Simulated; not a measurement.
# BP (F-43m): V_B, q = +1, part 2 of 2

Aim: the structure, spin and electronic states of V_B in BP (F-43m) with charge +1. The model is a cell of 54 host atoms with 1 B taken out.

Plane-wave PAW DFT, r2SCAN; relaxation and single points of a defect supercell at fixed charge in a uniform background.

So far: Set-up; Geometry, r2SCAN.

### Step 2. Geometry, r2SCAN (continued)

Level of this step: plane-wave PAW DFT, r2SCAN; relaxation of all atoms of a defect supercell at fixed charge in a uniform background; PAW set soft_1.

The steps of the relaxation:

```csv
step,energy less that of the first step (eV),largest force component (eV/Å)
1,0.0000,1.6241
2,-1.0679,1.0791
3,-1.4146,0.1065
4,-1.4046,0.2111
5,-1.4172,0.0066
```

Relaxation step 4 was tried and not accepted.

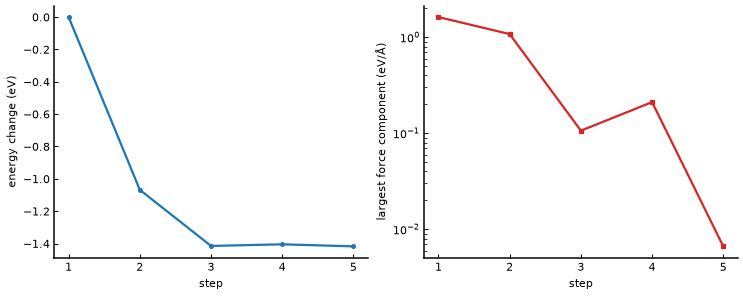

Energy and largest force along the relaxation.

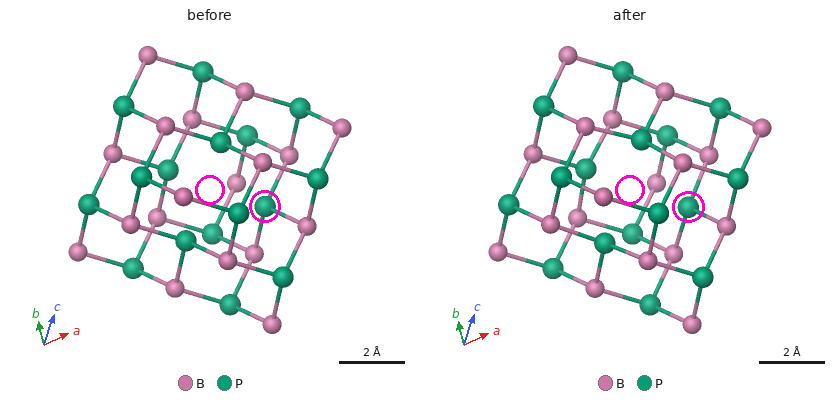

Before and after: the atoms that start within 5 Å of the centre. P40, which moves most, is ringed if it is among them. A ring with no atom in it marks the empty centre.

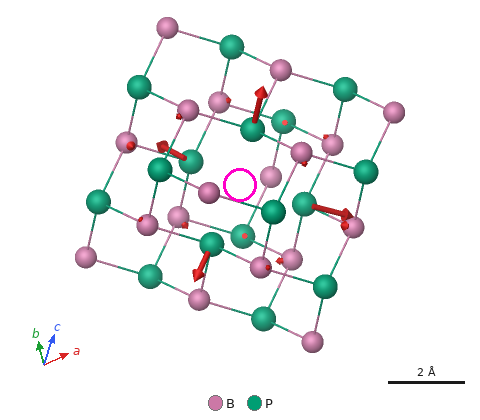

Displacements in the relaxation from the typed sites near the centre, exaggerated, the mean shift taken out; the longest in the cell stands for 0.12 Å. A ring marks the centre wherever it is empty.

The atoms that moved most (Å, from the sites as typed, ahead of the random displacement, the mean shift of all atoms taken out):

```
atom      dx      dy      dz  length
 P40  -0.063   0.067   0.075   0.119
 P28   0.066  -0.062   0.074   0.117
 P24   0.069   0.069  -0.063   0.116
 P22  -0.053  -0.052  -0.051   0.090
  B5   0.009  -0.010  -0.020   0.024
 B35  -0.009   0.008  -0.020   0.023
  B9   0.006  -0.016  -0.006   0.018
 B50  -0.016   0.005  -0.006   0.017
```

The largest force component ends at 0.0066 eV/Å, within the tolerance of 0.02 eV/Å. The energy fell by 1.42 eV, counted from the randomly displaced start.

The atoms nearest to the centre after the run:

```
atom  distance (Å)
 P22         2.089
 P24         2.105
 P28         2.110
 P40         2.112
  B5         3.243
 B35         3.243
 B52         3.249
 B11         3.249
  B9         3.250
 B50         3.251
 B43         3.251
 B25         3.252
 B37         3.252
 B29         3.263
 B41         3.264
 B45         3.266
```

### Step 3. Single point on the relaxed structure

This run also reports how far each state near the gap is spread, and the spin density at the nuclei.

File qp1_M2.point/input.yaml:

```yaml
crystal:
  checkpoint: "../qp1_M2.relax.run"
  host: checkpoint
total_charge: 1
basis:
  ecutwfc: 500
  xc_grid: 2
hamiltonian:
  xc: r2scan
  pseudopotentials: { kind: paw, paw: { folder: soft_1 } }
kpoints:
  mp_grid: { grid: [2, 2, 2], shift: [0.5, 0.5, 0.5] }
magnetization:
  spin_polarized: true
  initial_magnetization: 2
  spin_locking: { lock_magnetization: hard }
scf:
  occupations: { method: fixed }
  max_iter: 100
output:
  forces: true
  eigenvalues: true
  charged_corrections:
    epsilon: 9.31
    static_epsilon: 9.42
    defect_position: [0.666667, 0.333333, 0.666667]
  eigenstates: { localisation: true }
  populations: true
  efg: {}
checkpoint:
  read: "../qp1_M2.relax.run"
  write: "../qp1_M2.point.run"
  compress: false
  write_wavefunctions: false
  write_every: 100000
```

Launch:

```console
> dft run input.yaml --threads 4 --pin off --max-ram 7536MiB --backend cpu --events-out ev --progress --plain --runs-dir out
```

Numbers of over 12 decimals in the logs are rounded to 6 here.

Log:

```text
[...]
crystal.checkpoint: the structure is that of <dir>, a `relax` run, at its step 5: its result, under r2scan at a charge of 1 e; 53 atoms read, 0 with a starting moment; crystal.structure_sha256 for this input is
[...]
Crystal: 53 atoms, lattice volume = 658.912 Å³
Basis set: ecut = 500 eV, 16625 PW (Γ), exchange–correlation on 144×144×144 points (8 copies of the dense FFT grid, shifted against one another)
Bands: 160, of which v1, the nominal top of the filled ones, is band 106 counted from 1 (105 counted from 0)
Symmetry: 1 space group operations
[...]
k-points: 4 of 8 (time reversal used)
[...]
Stability of the state it starts from, as read at its close in the collinear treatment: not read, because the mixer in use, unlike msr1, does not test its closes by its own steps (another_mixer); its run was given moments
Starting moments: Σ|m| = 2 μB on 53 of 53 sites; this step starts from the density that it was given
[...]
SCF iter   1: F=—  HF=-24597.608747 eV  |F-HF|=—  |Δ(HF+E_count)|=         —  Δρ=4.38e-7 (↑4.38e-7 ↓4.27e-7)  dr2=4.74e-9  dr2_τ=2.07e-11  dr2_m=3.07e-11  M=2.000 μB ∫|m|=2.177 μB  β_m=1.20  ethr=7.09e-12  ⟨swp⟩=3.5  Hψ=3006  notcnv=0
[...]
SCF iter   2: F=-24597.608747 eV  HF=-24597.608747 eV  |F-HF|=1.41e-9  |Δ(HF+E_count)|=   1.16e-9  Δρ=3.38e-7 (↑3.38e-7 ↓3.29e-7)  dr2=2.87e-9  dr2_τ=1.13e-11  dr2_m=8.04e-12  M=2.000 μB ∫|m|=2.177 μB  ethr=2.23e-12  ⟨swp⟩=2.0  Hψ=2055  notcnv=0
SCF 1 converged in 2 iterations: F = -24597.608747 eV  dr2 = 2.87e-9
[...]
this state was not tested for a lower state beside it, because the mixer in use, unlike msr1, does not test its closes by its own steps (another_mixer; see scf.mixing.algorithm and scf.lower_state_search)
SCF converged after 2 iterations
Magnetization: 2.0000 μB (107.0000 up, 105.0000 down)
Absolute magnetization: 2.1813 μB (∫|ρ↑−ρ↓|, with the PAW one-centre terms)
[...]
Per-site moments (μB) at R_I (Å): [(-3.638601366503319e-5, 0.820320), (0.018673, 0.819346), (9.088124529195424e-5, 0.820590), [... 50 left out ...]
Free energy (F): -24597.608747 eV
[...]
Internal energy: -24597.608747 eV  (E = F + TS)
E sigma→0 (E₀):  -24597.608747 eV
Fermi energy:    8.502773 (↑ 8.843294, ↓ 7.929300) eV
[...]
--- Forces (eV/Å), atoms counted from 1 ---
  atom   1  B      0.00120844    -0.00085619    -0.00054490
  atom   2  P     -0.00233218     0.00477606     0.00102142
  [... 2 atoms left out ...]
  atom   5  B     -0.00421160     0.00337378     0.00284037
  [... 3 atoms left out ...]
  atom   9  B      0.00218078    -0.00020567    -0.00156828
  [... 1 atom left out ...]
  atom  11  B     -0.00119944    -0.00104978    -0.00058304
  [... 10 atoms left out ...]
  atom  22  P      0.00059517     0.00122464     0.00664320
  [... 1 atom left out ...]
  atom  24  P     -0.00145849     0.00252302     0.00179611
  [... 3 atoms left out ...]
  atom  28  P      0.00510552    -0.00389967    -0.00157951
  [... 6 atoms left out ...]
  atom  35  B      0.00084075    -0.00035942     0.00309799
  [... 4 atoms left out ...]
  atom  40  P      0.00173041     0.00330554    -0.00488125
  [... 9 atoms left out ...]
  atom  50  B      0.00124617     0.00028551    -0.00206303
  [... 1 atom left out ...]
  atom  52  B      0.00183989    -0.00183413     0.00238370
  [... 1 atom left out ...]
  max |Σ_I F_I| component: 3.67e-3 eV/Å
--- PAW observables at the nuclei: V_zz in 10²¹ V/m², potentials from the cell's mean, atoms counted from 1 ---
  [... 8 lines on atoms farther from the defect left out ...]
  atom   5  B  V_zz =    +0.459923   η = 0.2137   by run symmetry: allowed
            electrostatic potential = -324.543172 V   contact ρ = 485.149390 e/Å³   contact ρ_s (e/Å³): all electrons +0.023773, valence +0.019819
  [... 6 lines on atoms farther from the defect left out ...]
  atom   9  B  V_zz =    +0.368082   η = 0.1482   by run symmetry: allowed
[...]
atom  11  B  V_zz =    +0.289721   η = 0.1802   by run symmetry: allowed
[...]
atom  22  P  V_zz =    +1.663282   η = 0.1982   by run symmetry: allowed
[...]
atom  24  P  V_zz =    +4.662620   η = 0.0893   by run symmetry: allowed
[...]
atom  28  P  V_zz =    +6.249918   η = 0.0443   by run symmetry: allowed
[...]
atom  35  B  V_zz =    +0.455197   η = 0.2160   by run symmetry: allowed
[...]
atom  40  P  V_zz =    +6.465077   η = 0.0372   by run symmetry: allowed
[...]
atom  50  B  V_zz =    +0.352827   η = 0.1390   by run symmetry: allowed
[...]
atom  52  B  V_zz =    +0.280772   η = 0.1691   by run symmetry: allowed
[...]
--- Charged-cell corrections in eV (Makov–Payne, q = +1.000 e, ε = 9.310 of the electrons, 9.420 with the ions) ---
[...]
E_corr1          = +0.256686  (monopole, q²α_M/2εL)
  F Makov-Payne    = n/a  (the rows are of the electrons' constant alone; dft place-levels tells what screens the charge)
[...]
--- Band table (eV; the first three rows and the last of 8) ---
[...]
[... further k-points left out ...]
--- Löwdin populations: 53 sites ---
  site symbol       q [e]    m [muB]
     0      B      3.5900    -0.0005
     1      P      4.3005     0.0362
  [... 2 atoms left out ...]
     4      B      3.5765    -0.0066
  [... 3 atoms left out ...]
     8      B      3.5818     0.0046
  [... 1 atom left out ...]
    10      B      3.5867     0.0211
  [... 10 atoms left out ...]
    21      P      4.5193     0.5789
  [... 1 atom left out ...]
    23      P      4.4660     0.4248
  [... 3 atoms left out ...]
    27      P      4.4457     0.2916
  [... 6 atoms left out ...]
    34      B      3.5763    -0.0075
  [... 4 atoms left out ...]
    39      P      4.4422     0.2735
  [... 9 atoms left out ...]
    49      B      3.5822     0.0051
  [... 1 atom left out ...]
    51      B      3.5868     0.0207
  [... 1 atom left out ...]
  spilling = 0.008123 (of n_electrons = 212.000000)
```

Elapsed: 55 s, on 4 threads of Arm Neoverse V1, shared host; peak memory 3 GiB.

From eigenstates.tsv, first k-point; energies on the run's zero. The participation number counts the atoms that a state is spread over, of 53; bands count from 0.

```
spin  band  energy (eV)  occupation  participation  largest share on  share
down    99        6.949        1.00           46.0               B25   0.03
down   100        7.183        1.00           45.8               P46   0.04
down   101        7.192        1.00           45.5               P30   0.03
down   102        7.276        1.00           43.9               P47   0.04
down   103        7.922        1.00           42.3               P40   0.04
down   104        7.929        1.00           42.8               P24   0.04
down   105        9.095        0.00            5.7               P22   0.39
down   106        9.361        0.00            8.6               P40   0.23
down   107        9.467        0.00            7.6               P24   0.33
down   108       10.457        0.00           50.7               P44   0.03
down   109       10.466        0.00           50.9               P24   0.03
  up   101        7.150        1.00           44.3               P30   0.04
  up   102        7.180        1.00           39.0               P22   0.05
  up   103        7.809        1.00           37.0               P24   0.08
  up   104        7.829        1.00           37.7               P40   0.06
  up   105        8.177        1.00            8.0               P22   0.32
  up   106        8.843        1.00           11.9               P24   0.24
  up   107        8.924        0.00           11.2               P40   0.20
  up   108       10.423        0.00           51.5                P8   0.03
  up   109       10.424        0.00           51.4               P44   0.03
  up   110       10.426        0.00           51.8               P18   0.03
  up   111       10.699        0.00           48.3               P51   0.03
```

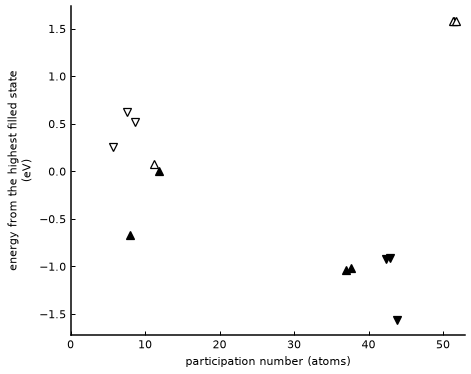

States next to the filling edge at the first k-point: energy against spread. Filled marks are occupied, open marks empty; triangles up and down are the spins.

Under r2SCAN at the first k-point of a 2×2×2 shifted mesh, the highest filled state is spin up, spread over 12 of 53 atoms, and the lowest empty one, 0.08 eV above it, is spin up, spread over 11 of 53 atoms.

Valence electrons by atom (Löwdin), nearest atoms first, with the excess over far atoms of the same element, which can also hold differences between inequivalent host sites (the log counts sites from 0):

```csv
atom,distance from the centre (Å),electrons,excess
P22,2.09,4.519,0.210
P24,2.10,4.466,0.157
P28,2.11,4.446,0.137
P40,2.11,4.442,0.133
B5,3.24,3.576,-0.013
B35,3.24,3.576,-0.014
B52,3.25,3.587,-0.003
B11,3.25,3.587,-0.003
```

The largest moments in the atoms' spheres: P22 0.20, P24 0.14, P28 0.10, P40 0.10, P20 0.03, P34 0.03 μB.

Isotropic hyperfine couplings from the contact spin densities (Fermi contact term with core polarisation, no dipolar part), the largest:

| atom | isotope | distance from the centre (Å) | contact spin density (e/Å³) | A (MHz) |
| --- | --- | --- | --- | --- |
| P22 | 31P | 2.09 | 2.79 | 374.1 |
| P24 | 31P | 2.10 | 1.92 | 257.3 |
| P28 | 31P | 2.11 | 1.43 | 191.3 |
| P40 | 31P | 2.11 | 1.36 | 181.9 |
| P20 | 31P | 5.02 | 0.599 | 80.3 |
| P34 | 31P | 5.02 | 0.551 | 73.9 |
| P4 | 31P | 5.02 | 0.544 | 73.0 |
| P32 | 31P | 5.01 | 0.522 | 70.1 |
| P2 | 31P | 5.01 | 0.520 | 69.8 |
| P16 | 31P | 5.02 | 0.502 | 67.4 |

From the caveats of place-levels on the r2SCAN run of this state at a 2×2×2 shifted mesh, each cut to its opening words:

- charge +1 (2 μB): it parts from the run at its places by a charge that spreads by about 1.4 Å along one vector (1.4 Å or more is wide), by its potential at epsilon 9.31, taken [...]
- charge +1 (2 μB): its alignment with the host at atomic sites is doubtful: the mean over the far sites moves by -0.1609 eV from their farther parts to their nearer, more than [...]
- charge +1 (2 μB): its moments are held at its close (magnetization.spin_locking), by a field of 0.140 eV a Bohr magneton, and its energy and levels are of the state that this [...]
- charge +1 (2 μB): filled levels lie above empty ones at the fixed electron count
- charge +1 (2 μB): flagged: stability check not made

### Step 4. What came out

- charge: +1
- total moment: 2.00 μB, locked in the input
- energy over the lowest state of this charge, uncorrected: 0.47 eV
- energy gained in the first finished relaxation of this state as set up: 1.42 eV, from the randomly displaced start
- largest displacement from the ideal sites: 0.12 Å
- atoms nearest to the centre: P 2.09, P 2.10, P 2.11, P 2.11, B 3.24, B 3.24, B 3.25, B 3.25, B 3.25, B 3.25, B 3.25, B 3.25, B 3.25, B 3.26 Å
- correction by place-levels, image charge and alignment (r2SCAN): -0.06 eV
- highest filled state at the first k-point: spin up, spread over 12 of 53 atoms
- lowest empty state at the first k-point: 0.08 eV above it, spin up, spread over 11 of 53 atoms
- largest contact hyperfine coupling: 374 MHz (31P, P22)

**Reading.** At charge +1 the cell relaxes by 1.42 eV from its start (a figure that depends in part on that start) in its first finished relaxation; after the last one (r2SCAN) atoms stand up to 0.12 Å from the ideal sites; at the first k-point the highest filled state is spread over 12 of 53 atoms and the lowest empty one lies 0.08 eV above it. place-levels (r2SCAN) holds charge +1 at 0 μB (lowest) and 2 μB (0.48 eV over the lowest), and puts (+1/0) at 0.28 eV above the valence top, with a gap of 1.47 eV. Another run of this charge, with another spin or start, lies 0.47 eV lower under r2SCAN at a 2×2×2 shifted mesh, so this is not the ground state. The energy fell by 1.417 eV from the randomly displaced start; against the sites as typed, P40 ends farthest off, by 0.12 Å, once the mean shift is taken out. Keep in mind: r2SCAN makes the gap too small and tends to spread out bound carriers.

[Logs are printed without paths, hosts, clocks, repeated set-up lines and the standing remarks that a program may print on its own settings, such as how far it seeks lower states.]

[Hosts, paths, dates, database ids (printed as entryN), source tags and the programs' standing remarks are cut or masked in the printed files.]

[A defect's name tells the site on which it was built; relaxed atoms can leave that site.]

[For some hosts the program warned that the k-mesh of the response run may be too coarse for force constants and the static dielectric constant; such warnings are not shown here.]
